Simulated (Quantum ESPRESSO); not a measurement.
# Carriers in CeO2

Aim: where do the bands of CeO2 have their extrema, how heavy are electrons and holes, and what Seebeck coefficient follows?

Main program and level: Quantum ESPRESSO 7.5; DFT PBE, scalar-relativistic, plane waves, SSSP efficiency pseudopotentials.

**What experiment says.**

“Strengths of covalent bonds in LnO2 determined from O K-edge XANES spectra using a Hubbard model” (2023, pmc:10646950) quotes from earlier work for CeO2, fluorite (bulk CeO2, literature): band gap (O 2p to Ce 4f charge-transfer optical gap, earlier measurement) 3.23 ± 0.05 eV [Literature optical onset of the O 2p to Ce 4f charge-transfer band].

### Step 1. The structure

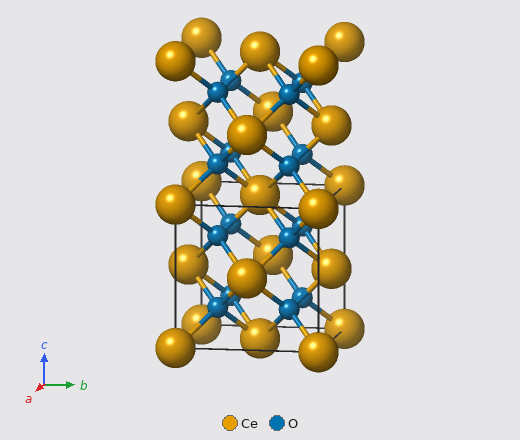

The starting structure, seen slightly off an axis (cerium orange, oxygen blue). 1×1×2 cells are drawn. This picture shows the conventional cell, with its axes. Some periodic images of atoms are drawn too.

### Step 2. A first look on a coarse mesh

A coarse mesh with broad smearing shows cheaply whether there is a gap and how far the cell is from rest. The later settings follow from it.

Input file probe.in:

```
&CONTROL
  calculation = 'scf'
  prefix      = 'x'
  outdir      = './tmp'
  pseudo_dir  = './pseudo'
  tprnfor     = .true.
  tstress     = .true.
  verbosity   = 'high'
/
&SYSTEM
  ibrav       = 0
  nat         = 3
  ntyp        = 2
  ecutwfc     = 60.0
  ecutrho     = 480.0
  occupations = 'smearing'
  smearing    = 'gaussian'
  degauss     = 0.01
/
&ELECTRONS
  conv_thr         = 1.0d-07
  mixing_beta      = 0.7
  electron_maxstep = 100
/
ATOMIC_SPECIES
 Ce    140.1160  Ce.upf
 O      15.9990  O.upf
CELL_PARAMETERS angstrom
     0.000000000    2.703650000    2.703650000
     2.703650000    0.000000000    2.703650000
     2.703650000    2.703650000    0.000000000
ATOMIC_POSITIONS crystal
 Ce     0.000000000   0.000000000   0.000000000
 O      0.250000000   0.250000000   0.250000000
 O      0.750000000   0.750000000   0.750000000
K_POINTS automatic
 6 6 6 0 0 0
```

Started as:

```sh
OMP_NUM_THREADS=1 mpirun -n 4 pw.x -nk 4 -in probe.in > probe.out
```

The log of the run:

```text
Program PWSCF v.7.5

     This program is part of the open-source Quantum ESPRESSO suite
     for quantum simulation of materials; please cite
         "P. Giannozzi et al., J. Phys.:Condens. Matter 21 395502 (2009);
         "P. Giannozzi et al., J. Phys.:Condens. Matter 29 465901 (2017);
         "P. Giannozzi et al., J. Chem. Phys. 152 154105 (2020);
     in publications or presentations arising from this work. More details at

     file Ce.upf: wavefunction(s)  6S 0P 5D 0D 4F 0F renormalized
     file O.upf: wavefunction(s)  2P renormalized
     Message from routine setup:
     using ibrav=0 with symmetry is DISCOURAGED, use correct ibrav instead

     G-vector sticks info
     --------------------
     sticks:   dense  smooth     PW     G-vecs:    dense   smooth      PW
     Sum        1735     859    253                47447    16625    2733

     Using Slab Decomposition

     bravais-lattice index     =            0
     lattice parameter (alat)  =       7.2254  a.u.
     unit-cell volume          =     266.7338 (a.u.)^3
     number of atoms/cell      =            3
     number of atomic types    =            2
     number of electrons       =        24.00
     number of Kohn-Sham states=           16
     kinetic-energy cutoff     =      60.0000  Ry
     charge density cutoff     =     480.0000  Ry
     scf convergence threshold =      1.0E-07
     mixing beta               =       0.7000
     number of iterations used =            8  plain     mixing
     Exchange-correlation= SLA  PW   PBX  PBC
                           (   1   4   3   4   0   0   0)

     celldm(1)=   7.225441  celldm(2)=   0.000000  celldm(3)=   0.000000
     celldm(4)=   0.000000  celldm(5)=   0.000000  celldm(6)=   0.000000

     crystal axes: (cart. coord. in units of alat)
               a(1) = (   0.000000   0.707107   0.707107 )
               a(2) = (   0.707107   0.000000   0.707107 )
               a(3) = (   0.707107   0.707107   0.000000 )

     reciprocal axes: (cart. coord. in units 2 pi/alat)
               b(1) = ( -0.707107  0.707107  0.707107 )
               b(2) = (  0.707107 -0.707107  0.707107 )
               b(3) = (  0.707107  0.707107 -0.707107 )

     PseudoPot. # 1 for Ce read from file:
     ./pseudo/Ce.upf
     Pseudo is Projector augmented-wave + core cor, Zval = 12.0
     Shape of augmentation charge: BESSEL
     Using radial grid of 1102 points,  8 beta functions with:
                l(1) =   0
                l(2) =   0
                l(3) =   1
                l(4) =   1
                l(5) =   2
                l(6) =   2
                l(7) =   3
                l(8) =   3
     Q(r) pseudized with 0 coefficients

     PseudoPot. # 2 for O  read from file:
     ./pseudo/O.upf
     Pseudo is Projector augmented-wave + core cor, Zval =  6.0
     Shape of augmentation charge: BESSEL
     Using radial grid of 1095 points,  4 beta functions with:
                l(1) =   0
                l(2) =   0
                l(3) =   1
                l(4) =   1
     Q(r) pseudized with 0 coefficients

     atomic species   valence    mass     pseudopotential
     Ce               12.00   140.11600     Ce( 1.00)
     O                 6.00    15.99900     O ( 1.00)

     48 Sym. Ops., with inversion, found

                                    s                        frac. trans.

      isym =  1     identity

 cryst.   s( 1) = (     1          0          0      )
                  (     0          1          0      )
                  (     0          0          1      )

 cart.    s( 1) = (  1.0000000 -0.0000000  0.0000000 )
                  ( -0.0000000  1.0000000  0.0000000 )
                  ( -0.0000000  0.0000000  1.0000000 )

      isym =  2     180 deg rotation - cart. axis [0,0,1]

 cryst.   s( 2) = (     0          1         -1      )
                  (     1          0         -1      )
                  (     0          0         -1      )

 cart.    s( 2) = ( -1.0000000  0.0000000  0.0000000 )
                  (  0.0000000 -1.0000000  0.0000000 )
                  (  0.0000000 -0.0000000  1.0000000 )

      isym =  3     180 deg rotation - cart. axis [0,1,0]

 cryst.   s( 3) = (     0         -1          1      )
                  (     0         -1          0      )
                  (     1         -1          0      )

 cart.    s( 3) = ( -1.0000000 -0.0000000 -0.0000000 )
                  (  0.0000000  1.0000000 -0.0000000 )
                  (  0.0000000  0.0000000 -1.0000000 )

      isym =  4     180 deg rotation - cart. axis [1,0,0]

 cryst.   s( 4) = (    -1          0          0      )
                  (    -1          0          1      )
                  (    -1          1          0      )

 cart.    s( 4) = (  1.0000000  0.0000000 -0.0000000 )
                  ( -0.0000000 -1.0000000 -0.0000000 )
                  ( -0.0000000 -0.0000000 -1.0000000 )

      isym =  5     180 deg rotation - cart. axis [1,1,0]

 cryst.   s( 5) = (    -1          0          1      )
[...]
cart.    s( 5) = ( -0.0000000  1.0000000 -0.0000000 )
[...]
isym =  6     180 deg rotation - cart. axis [1,-1,0]

 cryst.   s( 6) = (     0         -1          0      )
[...]
cart.    s( 6) = (  0.0000000 -1.0000000 -0.0000000 )
[...]
isym =  7      90 deg rotation - cart. axis [0,0,-1]

 cryst.   s( 7) = (     0          1          0      )
[...]
cart.    s( 7) = (  0.0000000  1.0000000  0.0000000 )
[...]
isym =  8      90 deg rotation - cart. axis [0,0,1]

 cryst.   s( 8) = (     1          0         -1      )
[...]
cart.    s( 8) = ( -0.0000000 -1.0000000  0.0000000 )
[...]
isym =  9     180 deg rotation - cart. axis [1,0,1]

 cryst.   s( 9) = (    -1          1          0      )
[...]
cart.    s( 9) = (  0.0000000  0.0000000  1.0000000 )
[...]
isym = 10     180 deg rotation - cart. axis [-1,0,1]

 cryst.   s(10) = (     0          0         -1      )
[...]
cart.    s(10) = ( -0.0000000  0.0000000 -1.0000000 )
[...]
isym = 11      90 deg rotation - cart. axis [0,1,0]

 cryst.   s(11) = (     0          0          1      )
[...]
cart.    s(11) = ( -0.0000000 -0.0000000  1.0000000 )
[...]
isym = 12      90 deg rotation - cart. axis [0,-1,0]

 cryst.   s(12) = (     1         -1          0      )
[...]
occupation numbers
     1.0000   1.0000   1.0000   1.0000   1.0000   1.0000   1.0000   1.0000
     1.0000   1.0000   1.0000   1.0000   0.0000   0.0000   0.0000   0.0000

          k = 0.2357 0.0000-0.0000 (  2077 PWs)   bands (ev):

[...]
occupation numbers
[...]
k = 0.3536 0.1179-0.1179 (  2090 PWs)   bands (ev):

[...]
occupation numbers
[...]
k =-0.2357-0.4714 0.4714 (  2092 PWs)   bands (ev):

[...]
occupation numbers
[...]
k =-0.1179-0.3536 0.3536 (  2090 PWs)   bands (ev):

[...]
occupation numbers
[...]
k = 0.0000-0.2357 0.2357 (  2083 PWs)   bands (ev):

[...]
occupation numbers
[...]
k = 0.4714 0.0000-0.0000 (  2080 PWs)   bands (ev):

[...]
occupation numbers
[...]
k =-0.1179-0.5893 0.5893 (  2092 PWs)   bands (ev):

[...]
occupation numbers
[...]
k =-0.0000-0.4714 0.4714 (  2121 PWs)   bands (ev):

[...]
occupation numbers
[...]
k =-0.7071 0.0000 0.0000 (  2100 PWs)   bands (ev):

[...]
occupation numbers
[...]
k =-0.2357-0.4714 0.7071 (  2092 PWs)   bands (ev):

[...]
occupation numbers
[...]
k =-0.1179-0.3536 0.5893 (  2100 PWs)   bands (ev):

   -21.1559  -7.1273  -6.6888  -4.0683  -2.1594  -1.6660   8.3300   8.6180
     9.1777   9.9459  10.1516  10.7440  13.0214  13.1435  13.2178  13.3154

     occupation numbers
     1.0000   1.0000   1.0000   1.0000   1.0000   1.0000   1.0000   1.0000
     1.0000   1.0000   1.0000   1.0000   0.0000   0.0000   0.0000   0.0000

          k =-0.7071 0.2357 0.0000 (  2114 PWs)   bands (ev):

   -21.1377  -7.4356  -6.3803  -4.1954  -2.6834  -1.0752   7.6513   9.1544
     9.8707  10.0473  10.2417  10.3453  13.0485  13.1282  13.1390  13.2916

     occupation numbers
     1.0000   1.0000   1.0000   1.0000   1.0000   1.0000   1.0000   1.0000
     1.0000   1.0000   1.0000   1.0000   0.0000   0.0000   0.0000   0.0000

     the Fermi energy is    12.0036 ev

!    total energy              =    -565.83845440 Ry
     total all-electron energy =      -783.532239 Ry
     estimated scf accuracy    <       0.00000002 Ry
     smearing contrib. (-TS)   =      -0.00000000 Ry
     internal energy E=F+TS    =    -565.83845440 Ry

     The total energy is F=E-TS. E is the sum of the following terms:
     one-electron contribution =     -10.41770667 Ry
     hartree contribution      =      24.36288537 Ry
     xc contribution           =     -28.80746264 Ry
     ewald contribution        =    -127.19791849 Ry
     one-center paw contrib.   =    -423.77825197 Ry
      -> PAW hartree energy AE =      43.03173751 Ry
      -> PAW hartree energy PS =     -42.85861115 Ry
      -> PAW xc energy AE      =    -416.83521938 Ry
      -> PAW xc energy PS      =      11.92427702 Ry
      -> total E_H with PAW    =      24.53601173 Ry
      -> total E_XC with PAW   =    -433.71840499 Ry

     convergence has been achieved in  40 iterations

     Forces acting on atoms (cartesian axes, Ry/au):

     atom    1 type  1   force =    -0.00000000   -0.00000000    0.00000000
     atom    2 type  2   force =     0.00000000    0.00000000    0.00000000
     atom    3 type  2   force =     0.00000000    0.00000000    0.00000000
     The non-local contrib.  to forces
     atom    1 type  1   force =     0.00000000    0.00000000    0.00000000
     atom    2 type  2   force =    -0.00000000    0.00000000    0.00000000
     atom    3 type  2   force =     0.00000000   -0.00000000   -0.00000000
     The ionic contribution  to forces
     atom    1 type  1   force =    -0.00000000   -0.00000000   -0.00000000
     atom    2 type  2   force =    -0.00000000    0.00000000   -0.00000000
     atom    3 type  2   force =    -0.00000000    0.00000000   -0.00000000
     The local contribution  to forces
     atom    1 type  1   force =     0.00000000    0.00000000    0.00000000
     atom    2 type  2   force =     0.00000000    0.00000000    0.00000000
     atom    3 type  2   force =     0.00000000    0.00000000    0.00000000
     The core correction contribution to forces
     atom    1 type  1   force =     0.00000000    0.00000000   -0.00000000
     atom    2 type  2   force =    -0.00000000    0.00000000    0.00000000
     atom    3 type  2   force =    -0.00000000    0.00000000    0.00000000
     The Hubbard contrib.    to forces
     atom    1 type  1   force =     0.00000000    0.00000000    0.00000000
     atom    2 type  2   force =     0.00000000    0.00000000    0.00000000
     atom    3 type  2   force =     0.00000000    0.00000000    0.00000000
     The SCF correction term to forces
     atom    1 type  1   force =    -0.00000000    0.00000000    0.00000000
     atom    2 type  2   force =    -0.00000000   -0.00000000    0.00000000
     atom    3 type  2   force =    -0.00000000    0.00000000    0.00000000

     Total force =     0.000000     Total SCF correction =     0.000000

     Computing stress (Cartesian axis) and pressure

          total   stress  (Ry/bohr**3)                   (kbar)     P=       63.43
   0.00043119  -0.00000000  -0.00000000           63.43       -0.00       -0.00
  -0.00000000   0.00043119   0.00000000           -0.00       63.43        0.00
  -0.00000000   0.00000000   0.00043119           -0.00        0.00       63.43

     kinetic stress (kbar)  20579.49      0.00      0.00
                                0.00  20579.49      0.00
                                0.00      0.00  20579.49

     local   stress (kbar)  -6922.12      0.00      0.00
                                0.00  -6922.12      0.00
                                0.00      0.00  -6922.12

     nonloc. stress (kbar)  10100.57     -0.00     -0.00
                               -0.00  10100.57      0.00
                               -0.00     -0.00  10100.57

     hartree stress (kbar)   4478.75     -0.00      0.00
                               -0.00   4478.75      0.00
                                0.00      0.00   4478.75

     exc-cor stress (kbar)  -2379.04      0.00     -0.00
                                0.00  -2379.04     -0.00
                               -0.00     -0.00  -2379.04

     corecor stress (kbar)  -2410.79      0.00     -0.00
                                0.00  -2410.79     -0.00
                               -0.00     -0.00  -2410.79

     ewald   stress (kbar) -23383.44      0.00      0.00
                                0.00 -23383.44      0.00
                                0.00      0.00 -23383.44

     hubbard stress (kbar)      0.00      0.00      0.00
                                0.00      0.00      0.00
                                0.00      0.00      0.00

     DFT-D   stress (kbar)      0.00      0.00      0.00
[...]
XDM     stress (kbar)      0.00      0.00      0.00
[...]
dft-nl  stress (kbar)      0.00      0.00      0.00
                                0.00      0.00      0.00
                                0.00      0.00      0.00

     TS-vdW  stress (kbar)      0.00      0.00      0.00
                                0.00      0.00      0.00
                                0.00      0.00      0.00

     MDB     stress (kbar)      0.00      0.00      0.00
                                0.00      0.00      0.00
                                0.00      0.00      0.00

     3D-RISM stress (kbar)      0.00      0.00      0.00
                                0.00      0.00      0.00
                                0.00      0.00      0.00

     Writing all to output data dir ./tmp/x.save/ :
     XML data file, charge density, pseudopotentials, collected wavefunctions

   JOB DONE.
```

It took 33 s on 4 MPI ranks of Intel Xeon Platinum 8488C (Sapphire Rapids), shared host; peak memory 0.19 GiB.

This step gave:

* free energy: -7698.6244 eV
* energy per atom: -2566.2081 eV
* volume per atom: 13.18 Å³
* pressure: 6.343 GPa
* gap on the ground-state mesh: 2.069 eV

The cell starts compressed (6.3 GPa), and the mesh shows a gap of 2.07 eV.

(Part 1 of 6 ends here.)

[Launcher and loader lines and one remark on files are left out of these logs.]

[Logs are printed without paths, hosts, clocks, repeated set-up lines and the standing remarks that a program may print on its own settings, such as how far it seeks lower states.]

[Hosts, paths, dates, database ids (printed as entryN), source tags and the programs' standing remarks are cut or masked in the printed files.]
